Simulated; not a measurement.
# NH₃ (triplet): correlated methods under varied settings at distance H1–H2 along a hydrogen transfer = 0.891 Å

What do other methods and options give for NH₃ (triplet) at this geometry, and how long do they take?

The runs use an electronic-structure code, Gaussian basis; the settings change from run to run.

7 further runs of the same task are left out: 7 that didn't finish.

## (1) What is computed

The geometry derives from fragments relaxed apart (PBE0/def2-TZVP) and kept rigid, so it is no stationary point. A hydrogen atom is moved between rigid fragments.

4 atoms, charge 0, spin multiplicity 3.

Atoms are counted from 1 here; the program's logs count them from 0.

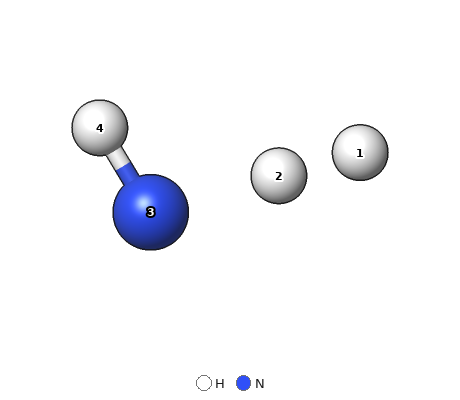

The geometry (hydrogen white, nitrogen blue); atoms are numbered from 1 in the order of the file.

Coordinates:

```xyz
4

H    -2.09200    0.05943    0.00000
H    -1.20100    0.05943    0.00000
N     0.20300    0.05943    0.00000
H     0.47208   -0.94479    0.00000
```

## (2) CASSCF(4,3)/6-31G*

in.yaml reads:

```yaml
crystal:
  periodic: [false, false, false]
  atoms:
    - {symbol: H, position_ang: [-2.092003, 0.059434, 0.000000]}
    - {symbol: H, position_ang: [-1.201003, 0.059434, 0.000000]}
    - {symbol: N, position_ang: [0.202997, 0.059434, 0.000000]}
    - {symbol: H, position_ang: [0.472079, -0.944792, 0.000000]}
basis:
  gaussian: {orbitals: "6-31G*"}
magnetization: {spin_polarized: false, initial_magnetization: 2}
correlation: {active_space: {window: {electrons: 4, orbitals: 3}}}
output: {forces: true}
```

On the command line:

```sh
dft run in.yaml --threads 1 --pin off --events-out ev --progress --plain --max-ram 2393MiB
```

What it wrote:

```text
Functional definition: HF
  name "HF"
  cite "Fock, Z. Phys. 61, 126 (1930) doi:10.1007/BF01340294"
  parent pbe
  exchange = exact_x
  correlation = 0
232 factors; integrals over basis functions are off by at most 1.1e-3 eV
mean field evaluation 1: about -1523.8747 eV, gradient 1.1e1 eV
mean field evaluation 2: about -1523.8744 eV, gradient 1.1e1 eV
mean field evaluation 4: about -1524.5939 eV, gradient 2.0e0 eV
mean field evaluation 8: about -1524.6622 eV, gradient 6.0e-3 eV
mean field -1524.66218285 eV, -56.0303017667 hartree, gradient 4.0e-6 eV, S^2 2.000000; 0 other end points of the search recorded, 0 dependent functions left out
reference -1524.66218285 eV, -56.0303017667 hartree; 6, 4 occupied and 15, 17 virtual orbitals, 232 factors
state -1524.66218285 eV, -56.0303017667 hartree
the calculation of the forces begins
Total energy: -1524.66218285 eV, -56.0303017667 hartree
Atom 0 at    -2.092003     0.059434     0.000000 Å, force     2.392884    -0.181421    -0.000000 eV/Å
Atom 1 at    -1.201003     0.059434     0.000000 Å, force    -4.815248     0.209562    -0.000000 eV/Å
Atom 2 at     0.202997     0.059434     0.000000 Å, force     2.738485    -0.754021     0.000000 eV/Å
Atom 3 at     0.472079    -0.944792     0.000000 Å, force    -0.316121     0.725880    -0.000000 eV/Å
Dipole moment:     0.182204    -0.348797    -0.000000 e Å
```

It took 0.15 s on 1 thread of Arm Neoverse V1, shared host.

From the report: 9 determinants; active occupations 2.00, 1.00, 1.00. With so small a space the active step adds no correlation: the energy is the mean field's.

## (3) NEVPT2(4,4)/6-31G*

in.yaml, as its differences from that of step 2:

```diff
@@ -10,3 +10,4 @@
 magnetization: {spin_polarized: false, initial_magnetization: 2}
-correlation: {active_space: {window: {electrons: 4, orbitals: 3}}}
-output: {forces: true}
+correlation: {method: sc_nevpt2, electrons: all, active_space: {window: {electrons: 4, orbitals: 4}}}
+accuracy: high
+scf: {lower_state_search: full}
```

The command is unchanged.

What it wrote, shortened:

```text
Functional definition: HF
  name "HF"
  cite "Fock, Z. Phys. 61, 126 (1930) doi:10.1007/BF01340294"
  parent pbe
[...]
394 factors; integrals over basis functions are off by at most 2.7e-9 eV
[...]
mean field -1524.66218255 eV, -56.0303017557 hartree, gradient 2.0e-8 eV, S^2 2.000000; 5 other end points of the search recorded, 0 dependent functions left out
reference -1524.66218255 eV, -56.0303017557 hartree; 6, 4 occupied and 15, 17 virtual orbitals, 394 factors
state -1525.36574902 eV, -56.0561573466 hartree
state -1525.36574902 eV, -56.0561573466 hartree; corrected -1528.70752973 eV, -56.1789655222 hartree
state -1525.29746199 eV, -56.0536478443 hartree
state -1525.29746199 eV, -56.0536478443 hartree; corrected -1528.55470825 eV, -56.1733494365 hartree
state -1525.36574902 eV, -56.0561573466 hartree; corrected -1528.70752973 eV, -56.1789655222 hartree
Total energy: -1528.70752973 eV, -56.1789655222 hartree
```

Wall time 0.36 s (1 thread of Arm Neoverse V1, shared host).

From the report: 18 determinants; active occupations 1.96, 1.00, 1.00, 0.04.

## (4) MRCISD+Q(relaxed)(2,5)/6-31G

in.yaml, as its differences from that of step 3:

```diff
@@ -8,6 +8,5 @@
 basis:
-  gaussian: {orbitals: "6-31G*"}
+  gaussian: {orbitals: 6-31G}
 magnetization: {spin_polarized: false, initial_magnetization: 2}
-correlation: {method: sc_nevpt2, electrons: all, active_space: {window: {electrons: 4, orbitals: 4}}}
+correlation: {method: fic_mrcisd_q_relaxed, electrons: all, active_space: {window: {electrons: 2, orbitals: 5}}}
 accuracy: high
-scf: {lower_state_search: full}
```

Launched as before.

What it wrote, shortened:

```text
Functional definition: HF
  name "HF"
  cite "Fock, Z. Phys. 61, 126 (1930) doi:10.1007/BF01340294"
  parent pbe
[...]
342 factors; integrals over basis functions are off by at most 9.0e-9 eV
[...]
mean field -1524.28568220 eV, -56.0164656230 hartree, gradient 5.9e-8 eV, S^2 2.000000; 0 other end points of the search recorded, 0 dependent functions left out
reference -1524.28568220 eV, -56.0164656230 hartree; 6, 4 occupied and 9, 11 virtual orbitals, 342 factors
state -1524.40056210 eV, -56.0206873814 hartree
contracted CI cycle   1: correlation 0.00000000 eV, 0.0000000000 hartree, residual 1.38e1 eV
contracted CI cycle   2: correlation -2.59831563 eV, -0.0954863382 hartree, residual 3.11e0 eV
contracted CI cycle   3: correlation -2.79023834 eV, -0.1025393678 hartree, residual 1.06e0 eV
contracted CI cycle   4: correlation -2.81444710 eV, -0.1034290231 hartree, residual 3.91e-1 eV
[...]
contracted CI cycle   9: correlation -2.81926877 eV, -0.1036062165 hartree, residual 5.82e-3 eV
contracted CI cycle  10: correlation -2.81926950 eV, -0.1036062432 hartree, residual 2.41e-3 eV
contracted CI cycle  11: correlation -2.81926960 eV, -0.1036062470 hartree, residual 8.53e-4 eV
contracted CI cycle  12: correlation -2.81926962 eV, -0.1036062474 hartree, residual 2.53e-4 eV
contracted CI cycle  13: correlation -2.81926962 eV, -0.1036062475 hartree, residual 7.11e-5 eV
contracted CI cycle  14: correlation -2.81926962 eV, -0.1036062475 hartree, residual 2.48e-5 eV
contracted CI cycle  15: correlation -2.81926962 eV, -0.1036062475 hartree, residual 9.19e-6 eV
contracted CI cycle  16: correlation -2.81926962 eV, -0.1036062475 hartree, residual 2.76e-6 eV
contracted CI cycle  17: correlation -2.81926962 eV, -0.1036062475 hartree, residual 8.73e-7 eV
state -1524.40056210 eV, -56.0206873814 hartree; corrected -1527.40120484 eV, -56.1309589682 hartree
WARN: 1 active orbitals are nearly empty or full. The corrections depend on them more than the energy does, and are more stable in an active space without them
Total energy: -1527.40120484 eV, -56.1309589682 hartree
```

Run time: 0.69 s. Hardware: 1 thread of Arm Neoverse V1, shared host.

From the report: 12 determinants; active occupations 1.00, 1.00, 0.00, 0.00, 0.00. The report marks this result as in doubt.

## (5) NEVPT2(2,3)/6-31G

in.yaml, as its differences from that of step 4:

```diff
@@ -8,5 +8,4 @@
 basis:
-  gaussian: {orbitals: 6-31G}
+  gaussian: {orbitals: 6-31G, point_charges: [{charge: -0.50, position_ang: [5.300, 0.786, 0.219]}]}
 magnetization: {spin_polarized: false, initial_magnetization: 2}
-correlation: {method: fic_mrcisd_q_relaxed, electrons: all, active_space: {window: {electrons: 2, orbitals: 5}}}
-accuracy: high
+correlation: {method: sc_nevpt2, electrons: all, active_space: {window: {electrons: 2, orbitals: 3}}}
```

Launched as before.

What it wrote:

```text
Functional definition: HF
  name "HF"
  cite "Fock, Z. Phys. 61, 126 (1930) doi:10.1007/BF01340294"
  parent pbe
  exchange = exact_x
  correlation = 0
228 factors; integrals over basis functions are off by at most 8.3e-4 eV
mean field evaluation 1: about -1523.5136 eV, gradient 9.9e0 eV
mean field evaluation 2: about -1523.5130 eV, gradient 9.9e0 eV
mean field evaluation 4: about -1524.2478 eV, gradient 1.8e0 eV
mean field evaluation 8: about -1524.3108 eV, gradient 4.2e-3 eV
mean field -1524.31077574 eV, -56.0173877935 hartree, gradient 1.8e-6 eV, S^2 2.000000; 0 other end points of the search recorded, 0 dependent functions left out
reference -1524.31077574 eV, -56.0173877935 hartree; 6, 4 occupied and 9, 11 virtual orbitals, 228 factors
state -1524.31077574 eV, -56.0173877935 hartree
state -1524.31077574 eV, -56.0173877935 hartree; corrected -1526.69272763 eV, -56.1049229109 hartree
WARN: 1 active orbitals are nearly empty or full. The corrections depend on them more than the energy does, and are more stable in an active space without them
Total energy: -1526.69272763 eV, -56.1049229109 hartree
```

Run time: 0.12 s. Hardware: 1 thread of Arm Neoverse V1, shared host.

From the report: 9 determinants; active occupations 1.00, 1.00, 0.00. The report marks this result as in doubt.

## (6) All runs side by side

 † marks a result that the program doubts.

```tsv
level	correlated	functions	energy (eV)	time
CASSCF(4,3)/6-31G*		21	-1524.6622	0.15 s
NEVPT2(4,4)/6-31G*	all	21	-1528.7075	0.36 s
MRCISD+Q(relaxed)(2,5)/6-31G †	all	15	-1527.4012	0.69 s
NEVPT2(2,3)/6-31G (beside a point charge) †	all	15	-1526.6927	0.12 s
```

## (7) What came out

| quantity | value |
| --- | --- |
| runs | 4 |
| quickest | NEVPT2(2,3)/6-31G (beside a point charge) †, 0.12 s |
| slowest | MRCISD+Q(relaxed)(2,5)/6-31G †, 0.69 s |

What this shows: Total energies in different bases, with other cores or another treatment of relativity can't be set against each other. MRCISD+Q(relaxed)(2,5)/6-31G † took 6 times as long as NEVPT2(2,3)/6-31G (beside a point charge) †; the jobs differ in more than the method.
